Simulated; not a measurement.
# NaI: single-point calculation

NaI (I4mm, 2 atoms in the cell), computed with DFT r2SCAN, scalar-relativistic, plane waves, PAW, no spin polarisation.

The structure derives from an entry of the Crystallography Open Database. It belongs to a series of runs on one base structure; here: atom 2 (I) moved by (-0.200, +0.000) A along x and y. Figures and captions count atoms from 1; the log counts them from 0 in places.

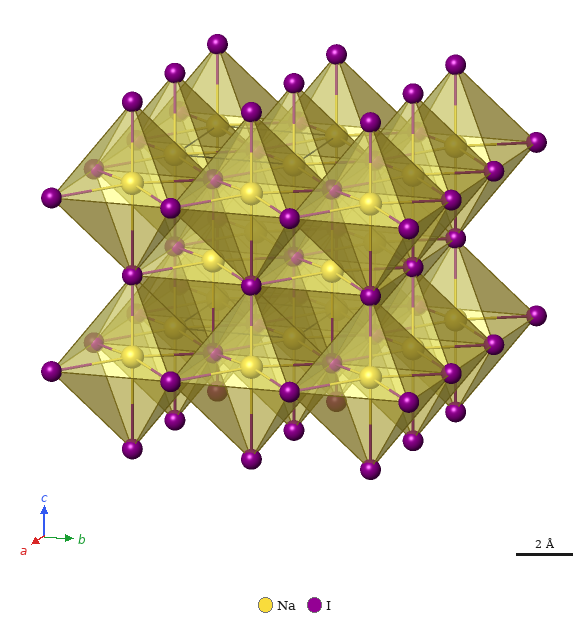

*The structure as given in the input (polyhedral view of the cell 2 times as large as that of the calculation, set on its symmetry axes, repeated 2 × 2 × 1, seen slightly off an axis; polyhedra are completed across the faces of the cell). An atom can appear more than once, as a periodic image.*

**Input file**
```yaml
crystal:
  lattice:
    - [0.0, 3.2364, 3.2364]
    - [3.2364, 0.0, 3.2364]
    - [3.2364, 3.2364, 0.0]
  atoms:
    - { symbol: Na, position: [0.0, 0.0, 0.0] }
    - { symbol: I, position: [0.5308985292, 0.4691014708, 0.4691014708] }
basis:
  ecutwfc: 500
kpoints:
  mp_grid: { grid: [6, 6, 6] }
hamiltonian:
  xc: r2scan
scf:
  occupations: { method: gaussian, width: 0.05 }
output:
  forces: true
  stress: true
  eigenvalues: true
```

Machine: 1 thread of Arm Neoverse V1, 24 GiB of memory available, shared host.

Command:
```bash
dft run input.yaml --threads 1 --pin off --max-ram 2560MiB --backend cpu --events-out ev --progress --plain --runs-dir out
```

**What the program printed**
```
Engine: dft, aarch64-unknown-linux-gnu
Pseudopotentials: kind: paw
Pseudopotential: Na, paw, valence charge 9, recommended cutoff 500 eV (meta_gga), Na.paw
Pseudopotential: I, paw, valence charge 17, recommended cutoff 500 eV (meta_gga), I.paw
Functional definition: r2SCAN
  parameter k0 = 0.174
  parameter k1 = 0.065
  parameter a1 = 4.9479
  exchange = r2scan_x(k0 = k0, k1 = k1, a1 = a1)
  correlation = r2scan_c
Crystal: 2 atoms, lattice volume = 67.798 Å³
Basis set: ecut = 500 eV, 1759 PW (Γ), exchange–correlation on 144×144×144 points (64 copies of the dense FFT grid, shifted against one another)
Bands: 17, of which v1, the nominal top of the filled ones, is band 13 counted from 1 (12 counted from 0)
Symmetry: 8 space group operations
Space group: I4mm (ITA 107), of the structure as read, at distance tolerance 4.1e-5 Å
k-points: 30 of 216 (time reversal used)
Non-local potential: Na, projectors of the file, l = 0: 3, l = 1: 2, l = 2: 1
Non-local potential: I, projectors of the file, l = 0: 2, l = 1: 2, l = 2: 2, l = 3: 2
PAW form: soft (Blöchl's): semilocal exchange-correlation on the pseudo side does not see the compensation charge
PAW frozen core: Na, regenerated for the run's functional (the file was generated under x = pbe(κ = 0.804, μ = 0.2195149727645171), c = pbe(β = 0.06672455060314922))
PAW frozen core: I, regenerated for the run's functional (the file was generated under x = pbe(κ = 0.804, μ = 0.2195149727645171), c = pbe(β = 0.06672455060314922))
PAW one-centre angular grid: Na, 302 points (default); XC on 339 of its mesh's 2595 points in the sphere
PAW one-centre angular grid: I, 590 points (default); XC on 160 Gauss nodes
Initial density: superposition of atomic densities (neutral atoms: chi_scale 0, normalization atom), corrected by the library's trained network
Initial wavefunctions: pseudopotential atomic-orbital guess
Functional: x = r2scan, c = r2scan; τ floored in thin density (d = 2e-4 eV/Å³)
SCF iter   1: F=—  HF=-9019.581508 eV  |F-HF|=—  |Δ(HF+E_count)|=         —  Δρ=5.18e-3  dr2=8.90e-3  dr2_τ=5.65e-4  ethr=1.77e-3  ⟨swp⟩=5.4  Hψ=2760  notcnv=0
preconditioner: auto → none  [insulator: Δε(μ)=4.413 eV  Ē_g=11.369 eV  σ=0.050 eV  W_gap=1.00  n_scr=14 (ndim 8)  ℏωp=12.8 eV  f_vac=0.075  D(μ)=0.00/eV (n_scr^D=0)  ε∞_Penn≈2.3]
SCF iter   2: F=—  HF=-9019.584316 eV  |F-HF|=—  |Δ(HF+E_count)|=   2.81e-3  Δρ=1.10e-3  dr2=4.96e-4  dr2_τ=1.87e-4  ethr=3.42e-5  ⟨swp⟩=2.5  Hψ=1275  notcnv=0
SCF iter   3: F=—  HF=-9019.584613 eV  |F-HF|=—  |Δ(HF+E_count)|=   2.97e-4  Δρ=3.34e-4  dr2=4.40e-5  dr2_τ=5.89e-6  ethr=1.91e-6  ⟨swp⟩=2.0  Hψ=780  notcnv=0
SCF iter   4: F=—  HF=-9019.584673 eV  |F-HF|=—  |Δ(HF+E_count)|=   6.07e-5  Δρ=7.12e-5  dr2=4.42e-6  dr2_τ=1.15e-7  ethr=1.69e-7  ⟨swp⟩=2.0  Hψ=900  notcnv=0
iter 5 did not close the SCF: its close was put off for the readings that it lacked (scf_convergence_deferred on its scf_iter line)
SCF iter   5: F=-9019.584672 eV  HF=-9019.584672 eV  |F-HF|=1.10e-8  |Δ(HF+E_count)|=   1.68e-6  Δρ=1.53e-5  dr2=7.01e-8  dr2_τ=8.05e-9  ethr=1.70e-8  ⟨swp⟩=2.0  Hψ=870  notcnv=0
SCF iter   6: F=-9019.584672 eV  HF=-9019.584672 eV  |F-HF|=5.98e-9  |Δ(HF+E_count)|=   2.78e-8  Δρ=2.64e-6  dr2=8.25e-9  dr2_τ=1.58e-10  ethr=2.70e-10  ⟨swp⟩=4.0  Hψ=2474  notcnv=0
SCF 1 converged in 6 iterations: F = -9019.584672 eV  dr2 = 8.25e-9
  greatest PAW one-centre occupation: 1.000 electrons in one spin orbital (limit 2), on the Na atom at site 0 (counted from 0), in its partial waves of l = 0
```

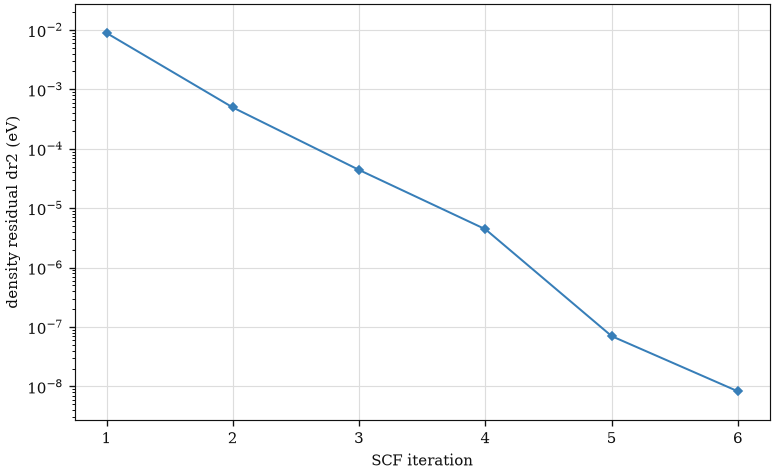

*Convergence of the self-consistent field: density residual dr2 against the SCF iteration.*

The residual falls at every step.

```
SCF converged after 6 iterations
Free energy (F): -9019.584672 eV
Harris-Foulkes:  -9019.584672 eV  (|F-HF|=5.98e-9)
Internal energy: -9019.584672 eV  (E = F + TS)
E sigma→0 (E₀):  -9019.584672 eV
Fermi energy:    4.918144 eV
--- Per-component energies (eV) ---
  E_band       = -640.774837
  E_kinetic    = 309.768268
  E_local      = -3357.619169  (includes V_loc(G=0)·N_el)
  E_nonlocal   = 25.937930
  E_hartree    = 1522.713022
  E_xc         = -157.910417
  E_vxc        = -195.299859  (∫ρ·V_xc dr)
  E_paw        = -5107.426522  (= ΣΔE_a)
  E_vpaw       = -482.209055  (= ΣTr[D̂ρ^β])
  E_aug_tail   = -0.000033  (compensation charges beyond the density's cutoff)
  E_vtau       = 13.225915  (kinetic-family band-sum trace: ∫τ·v_τ [+ j·A + Jᵃ·Aᵃ] dr)
  E_ewald      = -2255.094537
  E_core_change = 0.046786  (= ΣΔE_core)
  E_smearing   = -0.000000  (= −TS)
  E_closure    = 0.000000  (closes the sum)
  Σ components = -9019.584672   (vs F -9019.584672, Δ=0.00e0)
--- Forces (eV/Å), atoms counted from 1 ---
  atom   1  Na    -0.21607182    -0.00000000     0.00000000
  atom   2  I      0.21618721    -0.00000000     0.00000000
  max |Σ_I F_I| component: 1.15e-4 eV/Å
--- Stress (GPa, compression-positive) ---
        0.655597       0.000000       0.000000
        0.000000      -0.137320      -0.000000
       -0.000000      -0.000000      -0.137320
  P = ⅓ Tr σ = 0.1270 GPa (1.270 kbar)
--- Band table (eV; the first three rows and the last of 30) ---
  k-point 0: bands = ["-50.0235", "-41.1991", "-41.1988", "-41.1941", "-41.1940", "-41.1940", "-20.4316", "-20.4304", "-20.4304", "-8.6405", "2.6863", "2.7009", "2.7009", "7.1350", "11.2412", "11.2412", "11.2585"]
  k-point 1: bands = ["-50.0235", "-41.1991", "-41.1988", "-41.1940", "-41.1940", "-41.1939", "-20.4324", "-20.4309", "-20.4305", "-8.5622", "1.9891", "2.6147", "2.6239", "7.9170", "10.7525", "11.4529", "11.4679"]
  k-point 2: bands = ["-50.0234", "-41.1991", "-41.1988", "-41.1940", "-41.1939", "-41.1939", "-20.4349", "-20.4312", "-20.4306", "-8.3962", "0.9485", "2.4710", "2.4797", "8.4633", "11.0565", "11.0613", "11.5093"]
  k-point 29: bands = ["-50.0234", "-41.1991", "-41.1988", "-41.1940", "-41.1938", "-41.1938", "-20.4336", "-20.4334", "-20.4325", "-8.2167", "1.0082", "1.5812", "1.8087", "8.7733", "9.7466", "11.9586", "12.1690"]
```

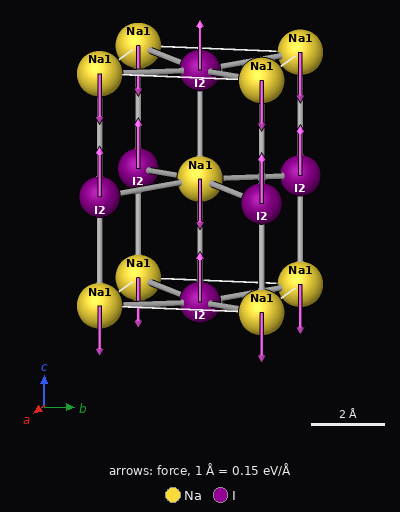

*Forces on the atoms as pink arrows (ball-and-stick view of the cell 2 times as large as that of the calculation, set on its symmetry axes, seen slightly off an axis; atoms are numbered from 1 in the order of the input).*

The largest act on I2 (0.22 eV/Å); Na1 (0.22 eV/Å). The geometry is not a stationary point of this energy.

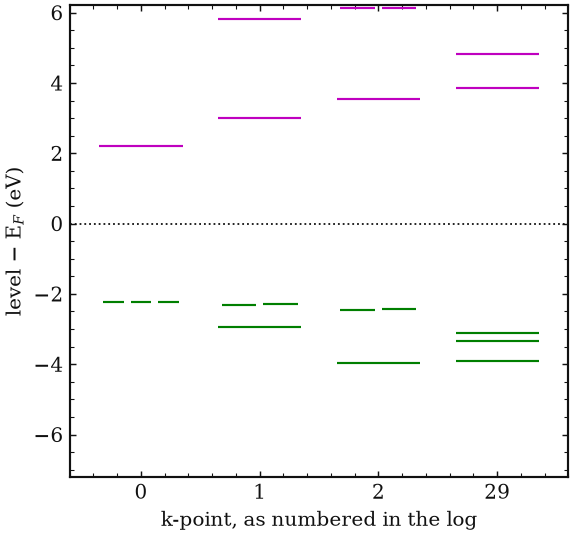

*Kohn–Sham levels near the Fermi level (dotted) at the few k-points that the log prints; levels within 0.02 eV of each other stand side by side.*

Among these points the highest filled and lowest empty levels are 4.43 eV apart, which is the gap on the mesh.

**Summary**

- outcome: converged
- space group (tolerance 0.01 Å): I4mm (107)
- electrons treated: 26
- free energy: −9019.5847 eV
- Fermi energy: 4.918 eV
- gap on the k-point mesh: 4.43 eV
- pressure: 0.13 GPa
- largest force (length of the vector): 0.216 eV/Å
- wall time: 10 s
- peak memory: 0.53 GiB
